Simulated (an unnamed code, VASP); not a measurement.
**CrAgSe2 in two plane-wave programs**

One calculation is typed for both programs; each brings its own data sets and cutoff. How far apart do they land? The cell comes out of the VASP series on this material, whose earlier steps may have relaxed, scaled or displaced it; both programs get it as it stands.

Calculated with the unnamed code; plane waves, with VASP 6.6.1 beside it; relaxation of cell and atoms at LDA, DFT+U.

**1. Starting point**

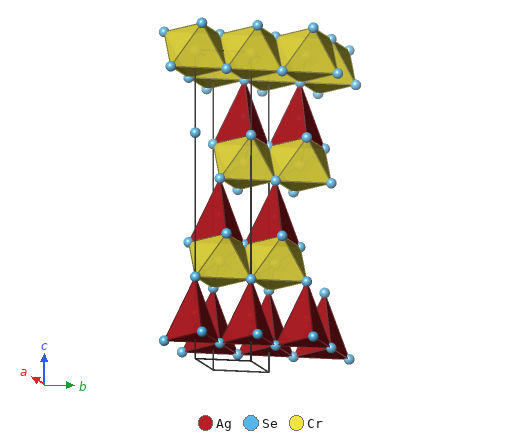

The cell as given, from a free direction (silver red, selenium blue, chromium yellow). 1×2×1 cells are drawn. This picture shows the conventional cell, with its axes. Bonds to atoms that aren't drawn are left out. Some periodic images of atoms are drawn too.

Coordinates:

```
Ag Se Cr
1.0
     1.84475    1.06507    6.83168
    -1.84475    1.06507    6.83168
     0.00000   -2.13014    6.83168
Ag Se Cr
1 2 1
Cartesian
  0.0000 0.0000 17.5369
  0.0000 0.0000 5.4989
  0.0000 0.0000 15.0608
  0.0000 0.0000 0.0856
```

**2. VASP: relaxation of cell and atoms, LDA, DFT+U**

The relaxed volume is the usual yardstick between codes: its relative difference is about their pressure difference at one cell divided by the bulk modulus.

Lines of VASP's logs that name or quote its potential files are left out.

INCAR reads:

```
SYSTEM = CrAgSe2
PREC = Accurate
ENCUT = 450
EDIFF = 1E-07
NELM = 100
ISMEAR = 0
SIGMA = 0.03
LREAL = .FALSE.
ALGO = Normal
GGA = CA
NBANDS = 27
ISPIN = 2
MAGMOM = 0 0 0 3
LDAU = .TRUE.
LDAUTYPE = 2
LDAUL = 2 -1 2
LDAUU = 5 0 3.7
LDAUJ = 0 0 0
LDAUPRINT = 1
LASPH = .TRUE.
LMAXMIX = 4
LORBIT = 11
LWAVE = .FALSE.
LCHARG = .FALSE.
KPAR = 8
IBRION = 2
NSW = 50
ISIF = 3
EDIFFG = -0.002
```

POSCAR reads:

```
CrAgSe2
1.0
    1.8447544730      1.0650694916      6.8316772162
   -1.8447544730      1.0650694916      6.8316772162
    0.0000000000     -2.1301389832      6.8316772162
Ag Se Cr
1 2 1
Direct
    0.8556669933      0.8556669933      0.8556669933
    0.2683040801      0.2683040801      0.2683040801
    0.7348534852      0.7348534852      0.7348534852
    0.0041754414      0.0041754414      0.0041754414
```

KPOINTS reads:

```
Automatic mesh
0
Gamma
10 10 10
0 0 0
```

Potentials, in the order of the species: Ag, Se and Cr_pv (LDA family, release 64).

Launch:

```
$ mpirun -np 8 vasp_std
```

Numbers of over 12 decimals in the logs are rounded to 6 here.

The log of the run:

```text
[banner, memory and clock lines left out]
running    8 mpi-ranks, on    1 nodes
 distrk:  each k-point on    1 cores,    8 groups
 distr:  one band on    1 cores,    1 groups

 POSCAR found type information on POSCAR AgSeCr
 POSCAR found :  3 types and       4 ions
|                                                                             |
|           W    W    AA    RRRRR   N    N  II  N    N   GGGG   !!!           |
|           W    W   A  A   R    R  NN   N  II  NN   N  G    G  !!!           |
|           W    W  A    A  R    R  N N  N  II  N N  N  G       !!!           |
|           W WW W  AAAAAA  RRRRR   N  N N  II  N  N N  G  GGG   !            |
|           WW  WW  A    A  R   R   N   NN  II  N   NN  G    G                |
|           W    W  A    A  R    R  N    N  II  N    N   GGGG   !!!           |
|                                                                             |
|     For optimal performance we recommend to set                             |
|       NCORE = 2 up to number-of-cores-per-socket                            |
|     NCORE specifies how many cores store one orbital (NPAR=cpu/NCORE).      |
|     This setting can greatly improve the performance of VASP for DFT.       |
|     The default, NCORE=1 might be grossly inefficient on modern             |
|     multi-core architectures or massively parallel machines. Do your        |
|     Unfortunately you need to use the default for GW and RPA                |
|     calculations (for HF NCORE is supported but not extensively tested      |
|     yet).                                                                   |
|                                                                             |

 LDA part: xc-table for (Slater(with rela. corr.)+CA(PZ))
 , standard interpolation
 POSCAR, INCAR and KPOINTS ok, starting setup
 FFT: planning ... GRIDC
 FFT: planning ... GRID_SOFT
 FFT: planning ... GRID
 WAVECAR not read
 entering main loop
       N       E                     dE             d eps       ncg     rms          rms(c)
DAV:   1     0.248599166986E+03    0.24860E+03   -0.15642E+04 13072   0.110E+03
DAV:   2    -0.631214786107E+01   -0.25491E+03   -0.24388E+03 13089   0.296E+02
DAV:   3    -0.199464025666E+02   -0.13634E+02   -0.13420E+02 15429   0.721E+01
DAV:   4    -0.201575729627E+02   -0.21117E+00   -0.21058E+00 14979   0.885E+00
DAV:   5    -0.201621870316E+02   -0.46141E-02   -0.45918E-02 16659   0.128E+00    0.135E+01
DAV:   6    -0.206968863571E+02   -0.53470E+00   -0.18545E+01 14284   0.355E+01    0.132E+01
DAV:   7    -0.197142623661E+02    0.98262E+00   -0.54844E+00 14190   0.333E+01    0.582E+00
DAV:   8    -0.197295196684E+02   -0.15257E-01   -0.39755E-01 13928   0.371E+00    0.276E+00
DAV:   9    -0.197366200966E+02   -0.71004E-02   -0.47817E-02 15652   0.212E+00    0.602E-01
DAV:  10    -0.197379973739E+02   -0.13773E-02   -0.11333E-02 13878   0.631E-01    0.200E-01
DAV:  11    -0.197381099826E+02   -0.11261E-03   -0.34225E-04 15190   0.115E-01    0.106E-01
DAV:  12    -0.197381409816E+02   -0.30999E-04   -0.14033E-04 14608   0.862E-02    0.523E-02
DAV:  13    -0.197381528113E+02   -0.11830E-04   -0.31623E-05 15038   0.472E-02    0.228E-02
DAV:  14    -0.197381544762E+02   -0.16649E-05   -0.79698E-06 14949   0.228E-02    0.840E-03
DAV:  15    -0.197381549796E+02   -0.50342E-06   -0.92910E-07 14277   0.610E-03    0.324E-03
DAV:  16    -0.197381550202E+02   -0.40567E-07   -0.12910E-07  9592   0.293E-03
   1 F= -.19738155E+02 E0= -.19738155E+02  d E =-.197382E+02  mag=     3.0000
 curvature:   0.00 expect dE= 0.000E+00 dE for cont linesearch  0.000E+00
 trial: gam= 0.00000 g(F)=  0.168E-06 g(S)=  0.188E-04 ort = 0.000E+00 (trialstep = 0.100E+01)
 search vector abs. value=  0.189E-04
 bond charge predicted
       N       E                     dE             d eps       ncg     rms          rms(c)
DAV:   1    -0.197383791530E+02   -0.22417E-03   -0.40316E-03 12996   0.595E-01    0.121E-01
DAV:   2    -0.197382297987E+02    0.14935E-03   -0.11448E-03 13715   0.388E-01    0.967E-02
DAV:   3    -0.197381658955E+02    0.63903E-04   -0.18098E-04 13701   0.182E-01    0.295E-02
DAV:   4    -0.197381598482E+02    0.60473E-05   -0.20339E-05 13236   0.220E-02    0.173E-02
DAV:   5    -0.197381582916E+02    0.15566E-05   -0.32964E-06 14405   0.171E-02    0.958E-03
DAV:   6    -0.197381579345E+02    0.35706E-06   -0.52807E-07 14804   0.701E-03    0.421E-03
DAV:   7    -0.197381579081E+02    0.26492E-07   -0.12359E-07  9905   0.302E-03
   2 F= -.19738158E+02 E0= -.19738158E+02  d E =-.288790E-05  mag=     3.0000
 trial-energy change:   -0.000003  1 .order   -0.000005   -0.000019    0.000008
 step:   0.5620(harm=  0.7015)  dis= 0.00004  next Energy=   -19.738160 (dE=-0.487E-05)
 bond charge predicted
       N       E                     dE             d eps       ncg     rms          rms(c)
DAV:   1    -0.197382024662E+02   -0.44532E-04   -0.77720E-04 12927   0.262E-01    0.531E-02
DAV:   2    -0.197381738513E+02    0.28615E-04   -0.22112E-04 13673   0.171E-01    0.426E-02
DAV:   3    -0.197381614715E+02    0.12380E-04   -0.34624E-05 13670   0.799E-02    0.129E-02
DAV:   4    -0.197381603068E+02    0.11647E-05   -0.38997E-06 13062   0.959E-03    0.760E-03
DAV:   5    -0.197381600022E+02    0.30455E-06   -0.64693E-07 14033   0.764E-03    0.419E-03
DAV:   6    -0.197381599309E+02    0.71341E-07   -0.98334E-08  8937   0.312E-03
   3 F= -.19738160E+02 E0= -.19738160E+02  d E =-.491075E-05  mag=     3.0000
 curvature:  -0.27 expect dE=-0.296E-06 dE for cont linesearch -0.297E-07
 trial: gam=-0.01868 g(F)=  0.255E-06 g(S)=  0.823E-06 ort = 0.143E-05 (trialstep = 0.912E+00)
 search vector abs. value=  0.103E-05
 reached required accuracy - stopping structural energy minimisation
```

From OUTCAR (step 2):

```text
ion  position               nearest neighbor table
   1  0.856  0.856  0.856-   3 2.48   2 2.68   2 2.68   2 2.68   4 3.04
   2  0.268  0.268  0.268-   4 2.56   4 2.56   4 2.56   1 2.68   1 2.68   1 2.68
   3  0.735  0.735  0.735-   1 2.48   4 2.50   4 2.50   4 2.50
   4  0.004  0.004  0.004-   3 2.50   3 2.50   3 2.50   2 2.56   2 2.56   2 2.56   1 3.04

  LATTYP: Found a trigonal (rhomboedric) cell.
 ALAT       =     7.1560677522
 COS(alpha) =     0.8670898181

 Subroutine GETGRP returns: Found  6 space group operations
 (whereof  6 operations were pure point group operations)

The static configuration has the point symmetry C_3v.

 Found    116 irreducible k-points:

   k-points           NKPTS =    116   k-points in BZ     NKDIM =    116   number of bands    NBANDS=     27

   dimension x,y,z NGX =    50 NGY =   50 NGZ =   50
   dimension x,y,z NGXF=   100 NGYF=  100 NGZF=  100

   ENCUT  =  450.0 eV  33.07 Ry    5.75 a.u.  12.38 12.38 12.38*2*pi/ulx,y,z

   NELECT =      35.0000    total number of electrons

 k-points in reciprocal lattice and weights: Automatic mesh
   0.00000000  0.00000000  0.00000000       0.001
   0.10000000  0.00000000 -0.00000000       0.006
   0.20000000  0.00000000 -0.00000000       0.006
   0.30000000 -0.00000000 -0.00000000       0.006
   0.40000000  0.00000000 -0.00000000       0.006
   0.50000000 -0.00000000  0.00000000       0.003
   0.10000000  0.10000000 -0.00000000       0.006
   0.20000000  0.10000000 -0.00000000       0.012
   0.30000000  0.10000000 -0.00000000       0.012
[...]
-0.30000000  0.20000000  0.20000000       0.006
[...]
0.0868 -0.0000 -0.0000  0.0727 -0.0000
 -0.0000  0.1375  0.0000  0.0000  0.0727
 -0.0000  0.0000  0.0337  0.0000  0.0000
  0.0727  0.0000  0.0000  0.1375  0.0000
 -0.0000  0.0727  0.0000  0.0000  0.0868

 occupancies and eigenvectors

  o =  0.0337  v =  0.0000  0.0000  0.0000  0.0000  0.0000 -0.0000 -0.0000 -1.0000  0.0000  0.0000      0.0000  0.0000  0.0000  0.0000  0.0000  0.0000  0.0000  0.0000  0.0000  0.0000
  o =  0.0352  v =  0.0000  0.0000  0.0000  0.0000  0.0000  0.8151  0.0000 -0.0000 -0.5793 -0.0000      0.0000  0.0000  0.0000  0.0000  0.0000  0.0000  0.0000  0.0000  0.0000  0.0000
  o =  0.0352  v =  0.0000  0.0000  0.0000  0.0000  0.0000  0.0000 -0.5793  0.0000 -0.0000  0.8151      0.0000  0.0000  0.0000  0.0000  0.0000  0.0000  0.0000  0.0000  0.0000  0.0000
  o =  0.1891  v =  0.0000  0.0000  0.0000  0.0000  0.0000  0.5793  0.0000  0.0000  0.8151 -0.0000      0.0000  0.0000  0.0000  0.0000  0.0000  0.0000  0.0000  0.0000  0.0000  0.0000
  o =  0.1891  v =  0.0000  0.0000  0.0000  0.0000  0.0000  0.0000  0.8151  0.0000 -0.0000  0.5793      0.0000  0.0000  0.0000  0.0000  0.0000  0.0000  0.0000  0.0000  0.0000  0.0000
  o =  0.4517  v = -0.5557  0.0000 -0.0000 -0.8314  0.0000  0.0000  0.0000  0.0000  0.0000  0.0000      0.0000  0.0000  0.0000  0.0000  0.0000  0.0000  0.0000  0.0000  0.0000  0.0000
  o =  0.4517  v = -0.0000 -0.8314  0.0000 -0.0000 -0.5557  0.0000  0.0000  0.0000  0.0000  0.0000      0.0000  0.0000  0.0000  0.0000  0.0000  0.0000  0.0000  0.0000  0.0000  0.0000
  o =  0.9069  v =  0.8314  0.0000  0.0000 -0.5557 -0.0000  0.0000  0.0000  0.0000  0.0000  0.0000      0.0000  0.0000  0.0000  0.0000  0.0000  0.0000  0.0000  0.0000  0.0000  0.0000
  o =  0.9069  v =  0.0000 -0.5557 -0.0000 -0.0000  0.8314  0.0000  0.0000  0.0000  0.0000  0.0000      0.0000  0.0000  0.0000  0.0000  0.0000  0.0000  0.0000  0.0000  0.0000  0.0000
  o =  0.9077  v = -0.0000  0.0000 -1.0000  0.0000 -0.0000  0.0000  0.0000  0.0000  0.0000  0.0000      0.0000  0.0000  0.0000  0.0000  0.0000  0.0000  0.0000  0.0000  0.0000  0.0000

 average (electrostatic) potential at core
       1 -72.8206       2 -59.0487       3 -58.8298       4 -71.6968

 E-fermi :   5.4339

 spin component 1
 k-point     1 :       0.0000    0.0000    0.0000
  band No.  band energies     occupation
    ...
     15       2.8221      1.00000
     16       2.8363      1.00000
     17       4.4728      1.00000
     18       5.3290      1.00000
     19       5.3290      1.00000
     20       7.1263      0.00000
     21       7.2871      0.00000
     22       7.2871      0.00000
     23       8.9822      0.00000
     24      10.1517      0.00000
    ...

 k-point     2 :       0.1000    0.0000   -0.0000
  band No.  band energies     occupation
    ...
     15       2.7345      1.00000
     16       2.8169      1.00000
     17       4.5280      1.00000
     18       4.8117      1.00000
     19       5.2462      1.00000
     20       6.6826      0.00000
     21       7.1938      0.00000
     22       7.7871      0.00000
     23       8.9821      0.00000
     24      10.7367      0.00000
    ...

 k-point     3 :       0.2000    0.0000   -0.0000
  band No.  band energies     occupation
    ...
     15       2.5228      1.00000
     16       2.7563      1.00000
     17       3.7914      1.00000
     18       4.8765      1.00000
     19       4.9654      1.00000
     20       5.9518      0.00000
     21       7.0308      0.00000
     22       8.6771      0.00000
     23       8.9817      0.00000
     24      10.9466      0.00000
    ...

 k-point     4 :       0.3000   -0.0000   -0.0000
  band No.  band energies     occupation
    ...
     15       2.3244      1.00000
     16       2.6818      1.00000
     17       3.3629      1.00000
     18       4.2856      1.00000
     19       4.5048      1.00000
     20       5.9972      0.00000
     21       6.9162      0.00000
     22       8.9798      0.00000
     23       9.3959      0.00000
     24      10.5394      0.00000
    ...

 k-point     5 :       0.4000    0.0000   -0.0000
  band No.  band energies     occupation
    ...
     15       2.6241      1.00000
     16       2.6479      1.00000
     17       3.0395      1.00000
     18       3.6676      1.00000
     19       3.9873      1.00000
     20       6.1291      0.00000
     21       6.8507      0.00000
     22       8.9785      0.00000
     23       9.6654      0.00000
     24      10.2556      0.00000
    ...

 k-point     6 :       0.5000   -0.0000    0.0000
  band No.  band energies     occupation
    ...
     15       2.8289      1.00000
     16       2.8876      1.00000
     17       2.9221      1.00000
     18       3.2130      1.00000
     19       3.6761      1.00000
     20       6.1652      0.00000
     21       6.8278      0.00000
     22       8.9776      0.00000
     23       9.5298      0.00000
     24      10.2814      0.00000
    ...

  Total        0.0043258      0.0043258     -0.0055537      0.0000000      0.0000000     -0.0000000
  in kB        0.0860895      0.0860895     -0.1105280      0.0000000      0.0000000     -0.0000000
  external PRESSURE =       0.0205503 kB  Pullay stress =       0.0000000 kB

  energy-cutoff  :      450.00
  volume of cell :       80.51
      direct lattice vectors                 reciprocal lattice vectors
     1.844618054  1.064990730  6.829996629     0.271058824  0.156495885  0.048804319
    -1.844618054  1.064990730  6.829996629    -0.271058824  0.156495885  0.048804319
     0.000000000 -2.129981460  6.829996629     0.000000000 -0.312991770  0.048804319

 POSITION                                       TOTAL-FORCE (eV/Angst)
 -----------------------------------------------------------------------------------
      0.00000      0.00000     17.53260         0.000000     -0.000000      0.001019
      0.00000      0.00000      5.49753        -0.000000     -0.000000     -0.001762
      0.00000      0.00000     15.05718         0.000000      0.000000      0.001032
      0.00000      0.00000      0.08554        -0.000000     -0.000000     -0.000289
 -----------------------------------------------------------------------------------
    total drift:                                0.000000     -0.000000      0.000608

  FREE ENERGIE OF THE ION-ELECTRON SYSTEM (eV)
  ---------------------------------------------------
  free  energy   TOTEN  =       -19.7381599309 eV

  energy  without entropy=      -19.7381599307  energy(sigma->0) =      -19.73815993

 reached required accuracy - stopping structural energy minimisation

 total charge
# of ion       s       p       d       tot
------------------------------------------
    1        0.339   0.261   9.471  10.071
    2        1.449   2.414   0.042   3.906
    3        1.447   2.418   0.041   3.906
    4        0.282   6.264   4.082  10.628
--------------------------------------------------
tot          3.517  11.357  13.636  28.511

 magnetization (x)
# of ion       s       p       d       tot
------------------------------------------
    1       -0.001  -0.006  -0.013  -0.021
    2       -0.004  -0.106   0.006  -0.104
    3       -0.007  -0.151   0.009  -0.149
    4        0.036   0.030   3.133   3.200
--------------------------------------------------
tot          0.024  -0.234   3.136   2.926

[... 6 further parts left out ...]
```

[end of part 1 of 2]

[Lines on the potential files, build, host, timing and source positions are cut from VASP's logs without a mark.]

[Logs are printed without paths, hosts, clocks, repeated set-up lines and the standing remarks that a program may print on its own settings, such as how far it seeks lower states.]

[Hosts, paths, dates, database ids (printed as entryN), source tags and the programs' standing remarks are cut or masked in the printed files.]
